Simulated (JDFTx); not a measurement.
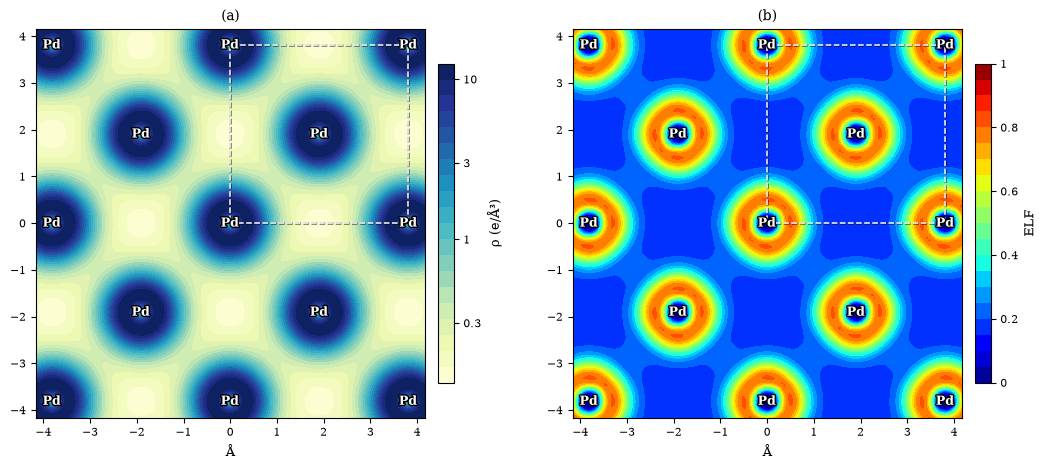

Figure. Pd. (a) valence pseudo-density; (b) ELF on the (100) plane of the conventional cell.

Space group Fm-3m.

Computed with Kohn-Sham DFT of a periodic cell, PBE, PseudoDojo-SR-PBE-0.5-standard in JDFTx 1.7.0 (patched build).

In a pseudopotential calculation such maps are meaningful between the atoms, not at the nuclei.

Question: Read the bonding off the picture.

Answer: The section cuts through Pd sites. Pd–Pd (2.70 Å): ρ at the midpoint is about 0.34 e/Å³; the ELF is about 0.20 at the midpoint; no shared electron pair shows on this line. Between the atoms the lowest density in this plane is 0.14 e/Å³. The features right at Pd lie inside the core regions, where the map follows smoothed inner orbitals and isn't to be read closely.

Timing: the PBE equation of state behind this took 29 s of wall time on one thread of Arm Neoverse V1. The command was `jdftx -c 1 -i Pd.in -o Pd.out`. The host was shared, so the time is rough.
